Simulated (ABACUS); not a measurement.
## Run report: C, single-point calculation at one volume of an equation of state (part 1 of 2)

System: C (P6/mmm, 2 atoms in the cell).
Method: Kohn-Sham DFT of a periodic cell, SCAN, SG15 ONCV 1.2 PBE, no spin polarisation (ABACUS 3.10.1).

The structure derives from a Materials Project entry. It belongs to a series of runs on one base structure; here: volume scaled by 0.94.

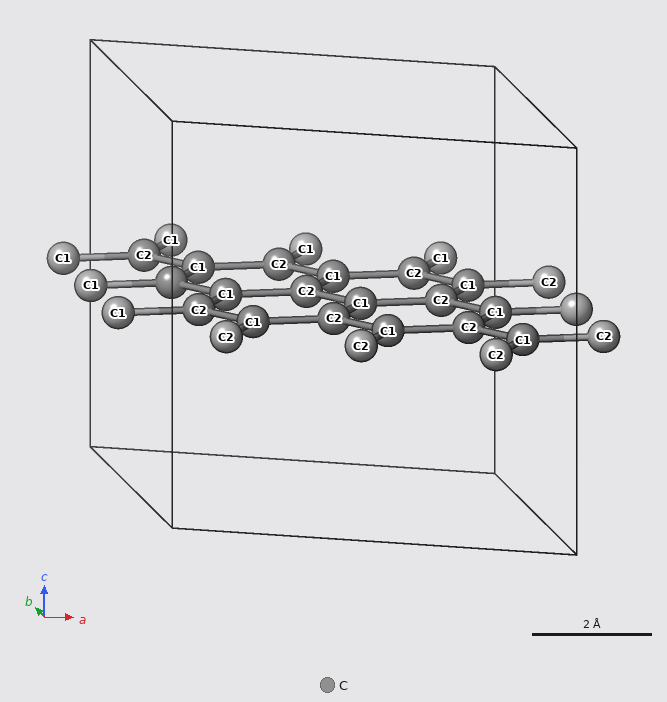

The input geometry (ball-and-stick view of the 3 × 3 repeat of the cell, with the vacuum cut short, seen slightly off an axis; neighbours outside the cell are drawn fainter; atoms are numbered from 1 in the order of the input). An atom can appear more than once, as a periodic image. Near neighbours in the periodic cell (some may lie outside the picture): C has 3 C at 1.39 Å.

The input:
```python
"""ABACUS run from a structure file: ASE reads it, the script writes STRU, KPT and INPUT."""
import re
import subprocess
from ase.io import read
from ase.units import Bohr

atoms = read("C.cif")
atoms = atoms[(-atoms.numbers).argsort(kind="stable")]  # ABACUS lists atoms element by element
pseudo = {'C': 'C_ONCV_PBE-1.2.upf'}
orbital = {}
magmoms = None
kmesh = [8, 8, 2]
params = {
    'suffix': 'C',
    'calculation': 'scf',
    'basis_type': 'pw',
    'pseudo_dir': './',
    'symmetry': 1,
    'dft_functional': 'scan',
    'ecutwfc': 82,
    'pseudo_rcut': 7,
    'nspin': 1,
    'nbands': 8,
    'ks_solver': 'dav',
    'smearing_method': 'fd',
    'smearing_sigma': 0.00367493,
    'scf_thr': 1e-08,
    'scf_nmax': 100,
    'mixing_type': 'broyden',
    'mixing_beta': 0.7,
    'cal_force': 1,
    'cal_stress': 1,
    'mixing_tau': 1,
    'kpar': 4,
}

symbols = atoms.get_chemical_symbols()
elements = list(dict.fromkeys(symbols))
lines = ["ATOMIC_SPECIES"] + [f"{e} {atoms.get_masses()[symbols.index(e)]:.4f} {pseudo[e]}" for e in elements]
if orbital:
    lines += ["", "NUMERICAL_ORBITAL"] + [orbital[e] for e in elements]
lines += ["", "LATTICE_CONSTANT", f"{1 / Bohr:.10f}", "", "LATTICE_VECTORS"]
lines += [" ".join(f"{x:.10f}" for x in v) for v in atoms.cell]
lines += ["", "ATOMIC_POSITIONS", "Direct"]
for e in elements:
    lines += ["", e, "0.0", str(symbols.count(e))]
    for i, p in enumerate(atoms.get_scaled_positions(wrap=False)):
        if symbols[i] == e:
            mag = "" if magmoms is None else " mag " + " ".join(str(x) for x in (magmoms[i] if isinstance(magmoms[i], list) else [magmoms[i]]))
            lines.append(" ".join(f"{x:.10f}" for x in p) + " 1 1 1" + mag)
open("STRU", "w").write("\n".join(lines) + "\n")
open("KPT", "w").write("K_POINTS\n0\nGamma\n%d %d %d 0 0 0\n" % tuple(kmesh))
open("INPUT", "w").write("INPUT_PARAMETERS\n" + "".join(f"{k:<20s}{v}\n" for k, v in params.items()))

done = subprocess.run(['mpirun', '-np', '4', 'abacus'])
if done.returncode:
    raise SystemExit(done.returncode)
log = open("OUT.C/running_scf.log").read()
print("final energy (eV):", re.findall(r"FINAL_ETOT_IS (\S+)", log))
```

File C.cif:
```
data_C
_cell_length_a 2.40603017
_cell_length_b 2.40603017
_cell_length_c 8.34979936
_cell_angle_alpha 90.00000000
_cell_angle_beta 90.00000000
_cell_angle_gamma 120.00000000
_space_group_name_H-M_alt 'P1'
_space_group_name_Hall 'P 1'
_space_group_IT_number 1
loop_
_space_group_symop_operation_xyz
'x,y,z'
loop_
_atom_site_label
_atom_site_type_symbol
_atom_site_symmetry_multiplicity
_atom_site_Wyckoff_symbol
_atom_site_fract_x
_atom_site_fract_y
_atom_site_fract_z
_atom_site_occupancy
C1 C 1 a 0.6666666667 0.3333333333 0.0000000000 1
C2 C 1 a 0.3333333333 0.6666666667 0.0000000000 1
```

File INPUT:
```
INPUT_PARAMETERS
suffix              C
calculation         scf
basis_type          pw
pseudo_dir          ./
symmetry            1
dft_functional      scan
ecutwfc             82
pseudo_rcut         7
nspin               1
nbands              8
ks_solver           dav
smearing_method     fd
smearing_sigma      0.00367493
scf_thr             1e-08
scf_nmax            100
mixing_type         broyden
mixing_beta         0.7
cal_force           1
cal_stress          1
mixing_tau          1
kpar                4
```

File STRU:
```
ATOMIC_SPECIES
C 12.0110 C_ONCV_PBE-1.2.upf

LATTICE_CONSTANT
1.8897261258

LATTICE_VECTORS
2.4060301700 0.0000000000 0.0000000000
-1.2030150850 2.0836832495 0.0000000000
0.0000000000 0.0000000000 8.3497993600

ATOMIC_POSITIONS
Direct

C
0.0
2
0.6666666667 0.3333333333 0.0000000000 1 1 1
0.3333333333 0.6666666667 0.0000000000 1 1 1
```

File KPT:
```
K_POINTS
0
Gamma
8 8 2 0 0 0
```

Hardware: 4 threads of Intel Xeon (Granite Rapids), 176 GiB of memory available, shared host.

Launch command:
```bash
OMP_NUM_THREADS=1 python run_abacus.py > log
```

What the program printed:
```
ABACUS v3.10.1

               Atomic-orbital Based Ab-initio Computation at UStc

 ------------------------------------------------------------------------------------

 READING GENERAL INFORMATION
                           global_out_dir = OUT.C/
                           global_in_card = INPUT
                               pseudo_dir = ./
                              orbital_dir =
                                    DSIZE = 4
                                    GSIZE = 1

 READING UNITCELL INFORMATION
                                    ntype = 1
                  lattice constant (Bohr) = 1.88973
              lattice constant (Angstrom) = 1

 READING ATOM TYPE 1
                               atom label = C
                      L=0, number of zeta = 1
                      L=1, number of zeta = 1
                      L=2, number of zeta = 1
             number of atom for this type = 2

                        TOTAL ATOM NUMBER = 2
DIRECT COORDINATES
    atom                   x                   y                   z     mag                  vx                  vy                  vz
taud_C1            0.6666666667        0.3333333333        0.0000000000  0.0000        0.0000000000        0.0000000000        0.0000000000
taud_C2            0.3333333333        0.6666666667        0.0000000000  0.0000        0.0000000000        0.0000000000        0.0000000000

                          Volume (Bohr^3) = 282.492
                             Volume (A^3) = 41.8609

 Lattice vectors: (Cartesian coordinate: in unit of a_0)
             +2.40603                  +0                  +0
             -1.20302            +2.08368                  +0
                   +0                  +0             +8.3498
 Reciprocal vectors: (Cartesian coordinate: in unit of 2 pi/a_0)
            +0.415622            +0.23996                  -0
                   -0           +0.479919                  -0
                   +0                  -0           +0.119763
 The esolver type has been set to : ksdft_pw

                PAO radial cut off (Bohr) = 7

 Read in pseudopotential file is C_ONCV_PBE-1.2.upf
                     pseudopotential type = NC
          exchange-correlation functional = PBE
                 nonlocal core correction = 0
                        valence electrons = 4
                                     lmax = 1
                           number of zeta = 0
                     number of projectors = 4
                           L of projector = 0
                           L of projector = 0
                           L of projector = 1
                           L of projector = 1
 XC functional updated to : scan
          exchange-correlation functional = SCAN
     initial pseudo atomic orbital number = 0

 SETUP THE ELECTRONS NUMBER
             electron number of element C = 4
       total electron number of element C = 8
            AUTOSET number of electrons:  = 8
                           occupied bands = 4
                                   NBANDS = 8
                                   NLOCAL = 18

 SETUP THE PLANE WAVE BASIS
 energy cutoff for charge/potential (unit:Ry) = 328
            fft grid for charge/potential = [ 27, 27, 96 ]
                        fft grid division = [ 1, 1, 1 ]
        big fft grid for charge/potential = [ 27, 27, 96 ]
                                     nbxx = 69984
                                     nrxx = 69984

 SETUP PLANE WAVES FOR CHARGE/POTENTIAL
                    number of plane waves = 28225
                         number of sticks = 463

 PARALLEL PW FOR CHARGE/POTENTIAL
     PROC   COLUMNS(POT)             PW
        1            463          28225
 --------------- sum -------------------
        1            463          28225
                            number of |g| = 1479
                                  max |g| = 29.6695
                                  min |g| = 0

----------- Double Check Mixing Parameters Begin ------------
mixing_type: broyden
mixing_beta: 0.7
mixing_gg0: 1
mixing_gg0_min: 0.1
mixing_ndim: 8
----------- Double Check Mixing Parameters End ------------

 LATTICE VECTORS: (CARTESIAN COORDINATE: IN UNIT OF A0)
             +2.40603                  +0                  +0
             -1.20302            +2.08368                  +0
                   +0                  +0             +8.3498
                       right hand lattice = 1
                                   NORM_A = 2.40603
                                   NORM_B = 2.40603
                                   NORM_C = 8.3498
                           ALPHA (DEGREE) = 90
                           BETA  (DEGREE) = 90
                           GAMMA (DEGREE) = 120

 The lattice vectors have been changed (STRU_SIMPLE.cif)

(for optimal symmetric configuration:)
                             BRAVAIS TYPE = 4
                     BRAVAIS LATTICE NAME = 04. Hexagonal cell
                                    ibrav = 4
                                    IBRAV = 4
                                  BRAVAIS = HEXAGONAL CELL
                       LATTICE CONSTANT A = 2.40603
                                C/A RATIO = 3.47036
Original cell was already a primitive cell.
                        ROTATION MATRICES = 24
              PURE POINT GROUP OPERATIONS = 24
                   SPACE GROUP OPERATIONS = 24
                                       C2 = 7
                                       C3 = 2
                                       C4 = 0
                                       C6 = 2
                                       S1 = 7
                                       S3 = 2
                                       S4 = 0
                                       S6 = 2
                              POINT GROUP = D_6h
                                       C2 = 7
                                       C3 = 2
                                       C4 = 0
                                       C6 = 2
                                       S1 = 7
                                       S3 = 2
                                       S4 = 0
                                       S6 = 2
               POINT GROUP IN SPACE GROUP = D_6h

 SETUP K-POINTS
                                    nspin = 1
                   Input type of k points = Monkhorst-Pack(Gamma)
                                   nkstot = 128
                       right hand lattice = 1
(for reciprocal lattice: )
                             BRAVAIS TYPE = 4
                     BRAVAIS LATTICE NAME = 04. Hexagonal cell
                                    ibrav = 4
                       right hand lattice = 1
(for k-lattice: )
                             BRAVAIS TYPE = 4
                     BRAVAIS LATTICE NAME = 04. Hexagonal cell
                                    ibrav = 4
                       right hand lattice = 1
                        ROTATION MATRICES = 24
                               nkstot_ibz = 20
K-POINTS REDUCTION ACCORDING TO SYMMETRY
     IBZ    DIRECT_X    DIRECT_Y    DIRECT_Z  WEIGHT  ibz2bz
       1  0.00000000  0.00000000  0.00000000  0.0078       0
       2 -0.12500000  0.12500000  0.00000000  0.0469       1
       3 -0.25000000  0.25000000  0.00000000  0.0469       2
       4 -0.37500000  0.37500000  0.00000000  0.0469       3
       5  0.50000000  0.50000000  0.00000000  0.0234       4
       6 -0.12500000  0.25000000  0.00000000  0.0469       9
       7 -0.25000000  0.37500000  0.00000000  0.0938      10
       8  0.50000000  0.37500000  0.00000000  0.0938      11
       9  0.50000000  0.25000000  0.00000000  0.0469      18
      10  0.37500000  0.37500000  0.00000000  0.0469      19
      11  0.00000000  0.00000000  0.50000000  0.0078      64
      12 -0.12500000  0.12500000  0.50000000  0.0469      65
      13 -0.25000000  0.25000000  0.50000000  0.0469      66
      14 -0.37500000  0.37500000  0.50000000  0.0469      67
      15  0.50000000  0.50000000  0.50000000  0.0234      68
      16 -0.12500000  0.25000000  0.50000000  0.0469      73
      17 -0.25000000  0.37500000  0.50000000  0.0938      74
      18  0.50000000  0.37500000  0.50000000  0.0938      75
      19  0.50000000  0.25000000  0.50000000  0.0469      82
      20  0.37500000  0.37500000  0.50000000  0.0469      83

                               nkstot now = 20
[... K-POINTS DIRECT COORDINATES: 20 rows ...]

           k-point number in this process = 5
       minimum distributed K point number = 5
[... stars of the k points ...]

[... K-POINTS CARTESIAN COORDINATES: 5 rows ...]

[... K-POINTS DIRECT COORDINATES: 5 rows ...]

 SETUP PLANE WAVES FOR WAVE FUNCTIONS
     energy cutoff for wavefunc (unit:Ry) = 82
              fft grid for wave functions = [ 27, 27, 96 ]
                    number of plane waves = 5363
                         number of sticks = 151
```
